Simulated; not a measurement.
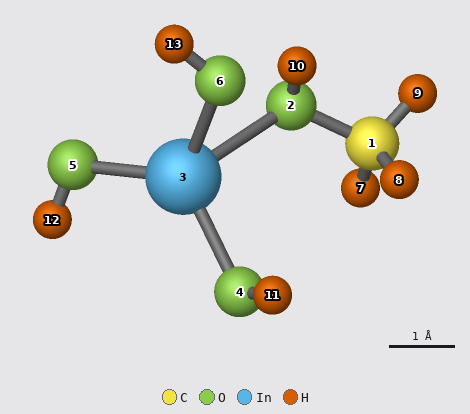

Figure 1. The input geometry (ball-and-stick view, seen at a tilt; atoms are numbered from 1 in the order of the input). Sticks mark near contacts. Bond lengths as drawn: C–H 1.09 Å, C–O 1.43 Å, H–O 0.96 to 0.97 Å and In–O 1.98 to 2.30 Å.

# Run report: CH₇InO₄, molecular dynamics (part 1 of 3)

The run: molecular dynamics of CH₇InO₄. Method and program: RKS revPBE/def2-SVP.

The geometry comes from this level: PBE0-D4/def2-TZVP. Figures and captions count atoms from 1; the log counts them from 0 in places.

## The program's output
```
Functional definition: revPBE
  name "revPBE"
  cite "Zhang & Yang, Phys. Rev. Lett. 80, 890 (1998) doi:10.1103/PhysRevLett.80.890"
  cite "Perdew, Burke & Ernzerhof, Phys. Rev. Lett. 77, 3865 (1996) doi:10.1103/PhysRevLett.77.3865"
  parameter kappa = 1.245
  parameter beta = 0.06672455060314922
  exchange = pbe_x(kappa = kappa, mu = beta*pi^2/3)
  correlation = pbe_c(beta = beta)
1452 factors; their error is unknown
mean field evaluation 1: about -14482.9025 eV, gradient 1.1e2 eV
mean field evaluation 2: about -14375.1892 eV, gradient 2.4e2 eV
mean field evaluation 4: about -14503.9449 eV, gradient 2.5e1 eV
mean field evaluation 8: about -14505.1014 eV, gradient 2.2e-1 eV
mean field evaluation 16: about -14505.0585 eV, gradient 8.3e-4 eV
mean field -14505.05852493 eV, -533.0510689094 hartree, gradient 3.4e-5 eV, S^2 0.000000; 0 other end points of the search recorded, 0 dependent functions left out
the calculation of the forces begins
reference -14505.05859569 eV, -533.0510715097 hartree; 33, 33 occupied and 98, 98 virtual orbitals, 1452 factors
md step     0: t =     0.00 fs  T =   500.0 K  F+E_penalty+E_count = -14505.05852493 eV  E_kin = 0.710930 eV  conserved = -14504.34759494 eV  (30 SCF iters)
these checks for a lower state are left out or cut short: starts, cluster_reference, orbital_swaps, neighbouring_geometries, increment
1452 factors; their error is unknown
mean field -14504.87795102 eV, -533.0444329407 hartree, gradient 2.0e-5 eV, S^2 0.000000; 0 other end points of the search recorded, 0 dependent functions left out
the calculation of the forces begins
reference -14504.87802158 eV, -533.0444355335 hartree; 33, 33 occupied and 98, 98 virtual orbitals, 1452 factors
md step     1: t =     2.00 fs  T =   405.5 K  F+E_penalty+E_count = -14504.87795102 eV  E_kin = 0.576555 eV  conserved = -14504.30139594 eV  (32 SCF iters)
[... from here on the SCF iterations and repeated set-up lines of each step are left out, up to the last step ...]
md step     2: t =     4.00 fs  T =   340.1 K  F+E_penalty+E_count = -14504.78992030 eV  E_kin = 0.483569 eV  conserved = -14504.30635131 eV  (33 SCF iters)
md step     3: t =     6.00 fs  T =   321.3 K  F+E_penalty+E_count = -14504.78421144 eV  E_kin = 0.456878 eV  conserved = -14504.32733378 eV  (31 SCF iters)
md step     4: t =     8.00 fs  T =   258.0 K  F+E_penalty+E_count = -14504.65355921 eV  E_kin = 0.366839 eV  conserved = -14504.28671991 eV  (31 SCF iters)
md step     5: t =    10.00 fs  T =   314.9 K  F+E_penalty+E_count = -14504.77941130 eV  E_kin = 0.447811 eV  conserved = -14504.33160062 eV  (31 SCF iters)
md step     6: t =    12.00 fs  T =   311.1 K  F+E_penalty+E_count = -14504.73954742 eV  E_kin = 0.442381 eV  conserved = -14504.29716642 eV  (32 SCF iters)
md step     7: t =    14.00 fs  T =   357.7 K  F+E_penalty+E_count = -14504.82552197 eV  E_kin = 0.508558 eV  conserved = -14504.31696426 eV  (33 SCF iters)
md step     8: t =    16.00 fs  T =   414.9 K  F+E_penalty+E_count = -14504.91017790 eV  E_kin = 0.589990 eV  conserved = -14504.32018829 eV  (31 SCF iters)
md step     9: t =    18.00 fs  T =   382.7 K  F+E_penalty+E_count = -14504.83837582 eV  E_kin = 0.544122 eV  conserved = -14504.29425390 eV  (33 SCF iters)
md step    10: t =    20.00 fs  T =   409.5 K  F+E_penalty+E_count = -14504.90930150 eV  E_kin = 0.582249 eV  conserved = -14504.32705298 eV  (33 SCF iters)
md step    11: t =    22.00 fs  T =   379.3 K  F+E_penalty+E_count = -14504.84917013 eV  E_kin = 0.539301 eV  conserved = -14504.30986881 eV  (33 SCF iters)
md step    12: t =    24.00 fs  T =   345.8 K  F+E_penalty+E_count = -14504.79546474 eV  E_kin = 0.491703 eV  conserved = -14504.30376216 eV  (33 SCF iters)
md step    13: t =    26.00 fs  T =   337.1 K  F+E_penalty+E_count = -14504.79805827 eV  E_kin = 0.479328 eV  conserved = -14504.31873016 eV  (33 SCF iters)
md step    14: t =    28.00 fs  T =   260.7 K  F+E_penalty+E_count = -14504.66396869 eV  E_kin = 0.370728 eV  conserved = -14504.29324068 eV  (33 SCF iters)
md step    15: t =    30.00 fs  T =   291.3 K  F+E_penalty+E_count = -14504.74421406 eV  E_kin = 0.414205 eV  conserved = -14504.33000927 eV  (31 SCF iters)
md step    16: t =    32.00 fs  T =   260.8 K  F+E_penalty+E_count = -14504.66960917 eV  E_kin = 0.370750 eV  conserved = -14504.29885917 eV  (33 SCF iters)
md step    17: t =    34.00 fs  T =   257.7 K  F+E_penalty+E_count = -14504.67463808 eV  E_kin = 0.366459 eV  conserved = -14504.30817947 eV  (33 SCF iters)
md step    18: t =    36.00 fs  T =   289.6 K  F+E_penalty+E_count = -14504.73362530 eV  E_kin = 0.411769 eV  conserved = -14504.32185662 eV  (31 SCF iters)
md step    19: t =    38.00 fs  T =   260.6 K  F+E_penalty+E_count = -14504.67332491 eV  E_kin = 0.370581 eV  conserved = -14504.30274392 eV  (33 SCF iters)
md step    20: t =    40.00 fs  T =   312.3 K  F+E_penalty+E_count = -14504.75646151 eV  E_kin = 0.444063 eV  conserved = -14504.31239843 eV  (33 SCF iters)
md step    21: t =    42.00 fs  T =   318.5 K  F+E_penalty+E_count = -14504.77367590 eV  E_kin = 0.452896 eV  conserved = -14504.32077941 eV  (33 SCF iters)
md step    22: t =    44.00 fs  T =   279.6 K  F+E_penalty+E_count = -14504.70059577 eV  E_kin = 0.397531 eV  conserved = -14504.30306474 eV  (33 SCF iters)
md step    23: t =    46.00 fs  T =   309.9 K  F+E_penalty+E_count = -14504.76706791 eV  E_kin = 0.440651 eV  conserved = -14504.32641683 eV  (33 SCF iters)
md step    24: t =    48.00 fs  T =   238.5 K  F+E_penalty+E_count = -14504.64263031 eV  E_kin = 0.339055 eV  conserved = -14504.30357502 eV  (32 SCF iters)
md step    25: t =    50.00 fs  T =   226.3 K  F+E_penalty+E_count = -14504.62941396 eV  E_kin = 0.321788 eV  conserved = -14504.30762628 eV  (33 SCF iters)
md step    26: t =    52.00 fs  T =   249.3 K  F+E_penalty+E_count = -14504.68739319 eV  E_kin = 0.354454 eV  conserved = -14504.33293886 eV  (33 SCF iters)
md step    27: t =    54.00 fs  T =   231.3 K  F+E_penalty+E_count = -14504.61314695 eV  E_kin = 0.328901 eV  conserved = -14504.28424630 eV  (33 SCF iters)
md step    28: t =    56.00 fs  T =   343.5 K  F+E_penalty+E_count = -14504.82195713 eV  E_kin = 0.488454 eV  conserved = -14504.33350334 eV  (33 SCF iters)
md step    29: t =    58.00 fs  T =   341.8 K  F+E_penalty+E_count = -14504.79888518 eV  E_kin = 0.486036 eV  conserved = -14504.31284901 eV  (31 SCF iters)
md step    30: t =    60.00 fs  T =   335.3 K  F+E_penalty+E_count = -14504.78844285 eV  E_kin = 0.476736 eV  conserved = -14504.31170702 eV  (33 SCF iters)
md step    31: t =    62.00 fs  T =   337.0 K  F+E_penalty+E_count = -14504.80932301 eV  E_kin = 0.479099 eV  conserved = -14504.33022437 eV  (33 SCF iters)
md step    32: t =    64.00 fs  T =   251.7 K  F+E_penalty+E_count = -14504.65263451 eV  E_kin = 0.357812 eV  conserved = -14504.29482217 eV  (32 SCF iters)
md step    33: t =    66.00 fs  T =   252.7 K  F+E_penalty+E_count = -14504.68702167 eV  E_kin = 0.359256 eV  conserved = -14504.32776518 eV  (32 SCF iters)
md step    34: t =    68.00 fs  T =   201.1 K  F+E_penalty+E_count = -14504.60309798 eV  E_kin = 0.285900 eV  conserved = -14504.31719753 eV  (32 SCF iters)
md step    35: t =    70.00 fs  T =   150.5 K  F+E_penalty+E_count = -14504.50592595 eV  E_kin = 0.213952 eV  conserved = -14504.29197438 eV  (31 SCF iters)
md step    36: t =    72.00 fs  T =   206.7 K  F+E_penalty+E_count = -14504.63201487 eV  E_kin = 0.293861 eV  conserved = -14504.33815420 eV  (32 SCF iters)
md step    37: t =    74.00 fs  T =   156.4 K  F+E_penalty+E_count = -14504.52045570 eV  E_kin = 0.222426 eV  conserved = -14504.29802990 eV  (32 SCF iters)
md step    38: t =    76.00 fs  T =   209.2 K  F+E_penalty+E_count = -14504.62259023 eV  E_kin = 0.297458 eV  conserved = -14504.32513226 eV  (31 SCF iters)
md step    39: t =    78.00 fs  T =   248.0 K  F+E_penalty+E_count = -14504.66961321 eV  E_kin = 0.352611 eV  conserved = -14504.31700202 eV  (32 SCF iters)
md step    40: t =    80.00 fs  T =   261.7 K  F+E_penalty+E_count = -14504.67206089 eV  E_kin = 0.372099 eV  conserved = -14504.29996233 eV  (33 SCF iters)
md step    41: t =    82.00 fs  T =   371.2 K  F+E_penalty+E_count = -14504.86303047 eV  E_kin = 0.527843 eV  conserved = -14504.33518760 eV  (33 SCF iters)
md step    42: t =    84.00 fs  T =   345.5 K  F+E_penalty+E_count = -14504.80605098 eV  E_kin = 0.491295 eV  conserved = -14504.31475557 eV  (32 SCF iters)
md step    43: t =    86.00 fs  T =   339.2 K  F+E_penalty+E_count = -14504.78920669 eV  E_kin = 0.482253 eV  conserved = -14504.30695388 eV  (33 SCF iters)
md step    44: t =    88.00 fs  T =   373.0 K  F+E_penalty+E_count = -14504.86754505 eV  E_kin = 0.530371 eV  conserved = -14504.33717361 eV  (32 SCF iters)
md step    45: t =    90.00 fs  T =   277.4 K  F+E_penalty+E_count = -14504.67984509 eV  E_kin = 0.394408 eV  conserved = -14504.28543708 eV  (32 SCF iters)
md step    46: t =    92.00 fs  T =   310.3 K  F+E_penalty+E_count = -14504.75887843 eV  E_kin = 0.441273 eV  conserved = -14504.31760504 eV  (32 SCF iters)
md step    47: t =    94.00 fs  T =   285.4 K  F+E_penalty+E_count = -14504.71943460 eV  E_kin = 0.405760 eV  conserved = -14504.31367480 eV  (33 SCF iters)
md step    48: t =    96.00 fs  T =   283.2 K  F+E_penalty+E_count = -14504.69470230 eV  E_kin = 0.402665 eV  conserved = -14504.29203748 eV  (33 SCF iters)
md step    49: t =    98.00 fs  T =   366.8 K  F+E_penalty+E_count = -14504.84203661 eV  E_kin = 0.521503 eV  conserved = -14504.32053404 eV  (32 SCF iters)
these checks for a lower state are left out or cut short: starts, cluster_reference, orbital_swaps, neighbouring_geometries, increment
1452 factors; their error is unknown
mean field -14504.75135469 eV, -533.0397806113 hartree, gradient 2.0e-5 eV, S^2 0.000000; 0 other end points of the search recorded, 0 dependent functions left out
the calculation of the forces begins
reference -14504.75142359 eV, -533.0397831432 hartree; 33, 33 occupied and 98, 98 virtual orbitals, 1452 factors
1452 factors; their error is unknown
mean field evaluation 416: about -14504.1277 eV, gradient 1.7e1 eV
mean field -14504.75135469 eV, -533.0397806113 hartree, gradient 2.0e-5 eV, S^2 0.000000; 1 other end points of the search recorded, 0 dependent functions left out
the calculation of the forces begins
reference -14504.75142359 eV, -533.0397831432 hartree; 33, 33 occupied and 98, 98 virtual orbitals, 1452 factors
md step    50: t =   100.00 fs  T =   324.7 K  F+E_penalty+E_count = -14504.75135469 eV  E_kin = 0.461720 eV  conserved = -14504.28963461 eV  (31 SCF iters)
```

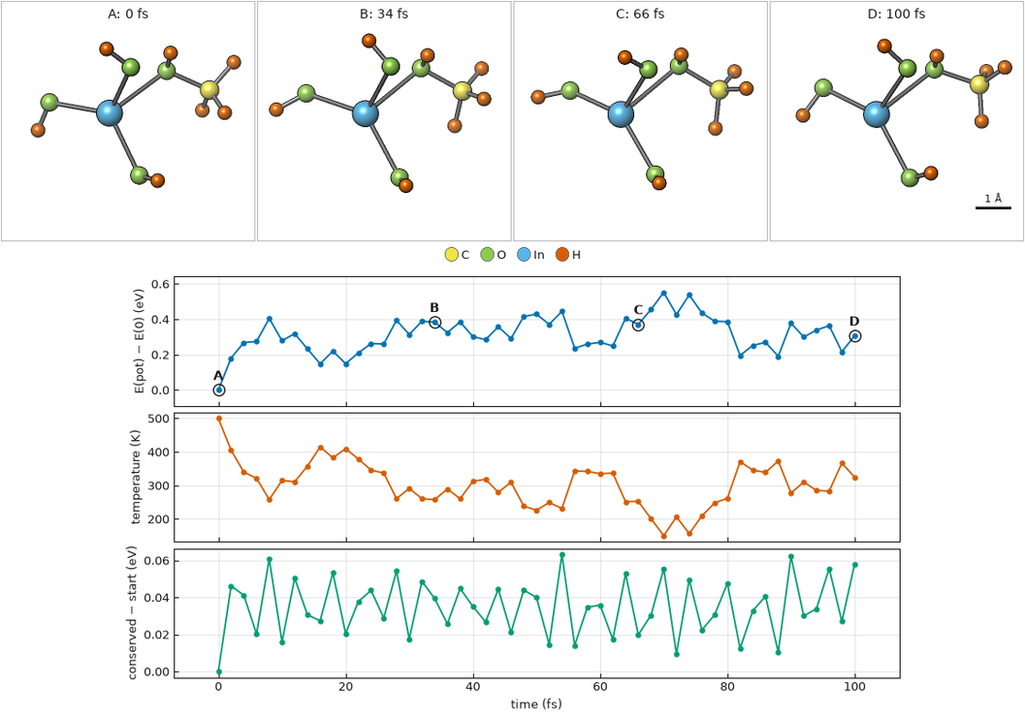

Figure 2. Frames of the molecular dynamics (ball-and-stick, seen at a tilt) above the curves, on which the letters mark them. The trajectory kept here has 51 frames over 100 fs. The temperature starts at 500 K, ranges from 150 to 500 K and averages 280 K over the second half. The potential energy ends 0.307 eV above its first value. The conserved quantity stays within 0.063 eV. After an unweighted best fit of the last frame on the first, the root-mean-square displacement is 0.57 Å, and H8 has moved furthest (1.20 Å).

```
Total energy: -14504.75142359 eV, -533.0397831432 hartree
Atom 0 at     1.777204    -0.368935     1.048636 Å, force     1.522300     1.999434     2.100037 eV/Å
Atom 1 at     0.728668     0.563975     0.792843 Å, force    -0.918670     0.014078     0.298573 eV/Å
Atom 2 at    -0.990793     0.344521    -0.837859 Å, force     0.129762     0.433378     0.656772 eV/Å
Atom 3 at    -0.490949    -1.473096    -1.710825 Å, force     0.427173     1.745394    -1.050462 eV/Å
Atom 4 at    -0.809959     2.374809    -1.418073 Å, force    -0.445597    -1.402570    -0.516560 eV/Å
Atom 5 at    -1.856093    -0.101438     1.114564 Å, force     0.157469     0.478679    -0.668745 eV/Å
Atom 6 at     1.872818    -1.063763     0.250047 Å, force     0.155630    -1.254649    -1.145773 eV/Å
Atom 7 at     1.539564    -0.865133     2.036837 Å, force     0.548989    -0.015955    -0.647364 eV/Å
Atom 8 at     2.796810     0.245718     1.149607 Å, force    -1.689439    -1.193705    -0.105093 eV/Å
Atom 9 at    -0.050578     0.319253     1.394460 Å, force     0.175122     0.341928    -0.339541 eV/Å
Atom 10 at    -0.778737    -2.109372    -1.071863 Å, force    -0.593318    -1.204374     1.115316 eV/Å
Atom 11 at    -1.002141     2.307244    -2.389851 Å, force     0.137627     0.299847     0.466108 eV/Å
Atom 12 at    -2.553060     0.554340     1.359825 Å, force     0.392951    -0.241485    -0.163267 eV/Å
Dipole moment:    -0.040697    -0.153257     0.149554 e Å
```

## Trajectory as extended XYZ (Å, eV, eV/Å), 35 of the 51 frames kept, from step=0 to step=50
```
13
Properties=species:S:1:pos:R:3:forces:R:3 step=0 time_fs=0.0 energy=-14505.05853 temperature=500.0
C     1.7612   -0.5207    0.9150   -0.2371   0.1409   0.0368
O     0.7159    0.4434    0.8202    0.4923   0.5016  -0.2477
In   -0.9560    0.3616   -0.7594   -0.2445  -0.0571  -0.1730
O    -0.3897   -1.2663   -1.7551    0.6895  -0.1730  -0.8570
O    -1.0861    2.1142   -1.6701   -0.2577   1.0584   0.3336
O    -1.9097    0.1061    1.0003    0.2403  -0.6808   0.7321
H     2.4510   -0.3271    0.0961    0.4331   0.0699  -0.4461
H     1.3769   -1.5384    0.8188   -0.1297  -0.6195  -0.0614
H     2.2881   -0.4065    1.8643    0.3552   0.0214   0.5291
H     0.0442    0.3027    1.5121   -0.5876  -0.0837   0.4813
H    -0.7787   -2.0625   -1.3863   -0.3687  -0.6252   0.3426
H    -0.8616    2.0467   -2.6012    0.2086  -0.1078  -0.7656
H    -2.6352    0.7122    1.1601   -0.5937   0.5549   0.0953
13
Properties=species:S:1:pos:R:3:forces:R:3 step=1 time_fs=2.0 energy=-14504.87795 temperature=405.5
C     1.7466   -0.5070    0.9136    0.5234  -0.6194  -2.6998
O     0.7136    0.4442    0.8124   -0.6043   0.6505   0.6892
In   -0.9550    0.3618   -0.7602   -0.1829  -0.2540  -0.1089
O    -0.3897   -1.2749   -1.7500    0.9173   0.3961  -1.0323
O    -1.0779    2.1170   -1.6475    0.2433   0.8666  -2.1092
O    -1.9073    0.1009    0.9867   -0.7214  -0.0675   1.2610
H     2.4766   -0.3154    0.0182   -1.0244  -0.4880   1.3346
H     1.3184   -1.5388    0.8629    0.4242   0.0540  -0.1394
H     2.2661   -0.3705    1.8270    1.0714   0.1444   1.5495
H     0.0457    0.2670    1.5368   -0.0066   0.2857  -0.4677
H    -0.8057   -2.0385   -1.3706   -0.6481  -1.1800   0.5634
H    -0.8825    1.9498   -2.6265   -0.2799   0.3868   1.3877
H    -2.6085    0.7449    1.2269    0.2881  -0.1752  -0.2283
13
Properties=species:S:1:pos:R:3:forces:R:3 step=3 time_fs=6.0 energy=-14504.78421 temperature=321.3
C     1.7254   -0.4868    0.8894    1.3354  -0.9984   1.4592
O     0.7035    0.4509    0.8025   -0.6310   1.0787   0.3710
In   -0.9531    0.3620   -0.7619   -0.1612  -0.5016   0.0753
O    -0.3859   -1.2938   -1.7447   -0.5361  -1.6476   0.2963
O    -1.0598    2.1284   -1.6178   -0.0844   1.1140  -0.1846
O    -1.9090    0.0910    0.9697   -0.5579  -0.4599   1.4286
H     2.4052   -0.3505    0.0221   -0.0647  -0.2669   0.1150
H     1.2642   -1.5175    0.9327    0.7363   0.2518  -0.2137
H     2.3156   -0.2931    1.8732   -0.4345  -0.4166  -1.1968
H     0.0536    0.2364    1.5181   -0.3989   0.3469  -0.1967
H    -0.8924   -2.0539   -1.3125    0.7167   0.9899  -0.6652
H    -0.9543    1.8141   -2.5229    0.0714   0.4227  -1.0422
H    -2.5065    0.7739    1.3232    0.0087   0.0869  -0.2463
13
Properties=species:S:1:pos:R:3:forces:R:3 step=4 time_fs=8.0 energy=-14504.65356 temperature=258.0
C     1.7214   -0.4817    0.8799    0.0102  -0.5764   3.7713
O     0.6956    0.4578    0.7996    0.1030   1.2362  -0.4031
In   -0.9522    0.3619   -0.7628   -0.1019  -0.5958   0.0723
O    -0.3855   -1.3090   -1.7414    0.3132  -0.0248  -0.3552
O    -1.0508    2.1376   -1.6061   -0.0941   1.2008   0.3400
O    -1.9126    0.0852    0.9666    0.0002  -1.1992   1.0119
H     2.3451   -0.3890    0.0572    1.6402   0.1298  -2.1908
H     1.2805   -1.4882    0.9557    0.2883  -0.4865  -0.1389
H     2.3295   -0.2731    1.8514   -0.4770  -0.4045  -1.1976
H     0.0450    0.2438    1.4852   -0.9603   0.0714   0.5640
H    -0.8999   -2.0102   -1.3171   -0.2213  -0.5166   0.0993
H    -0.9919    1.7766   -2.4871    0.0699   0.3517  -1.7088
H    -2.4418    0.7803    1.3519   -0.5704   0.8139   0.1356
```

Time and hardware: the run behind this (13 atoms in its input) took 82 s on 4 threads of Arm Neoverse V1. Command: `dft run in.yaml --threads 4 --pin off --events-out ev --progress --plain --max-ram 11315MiB`. The host was shared, and the program was a development build.
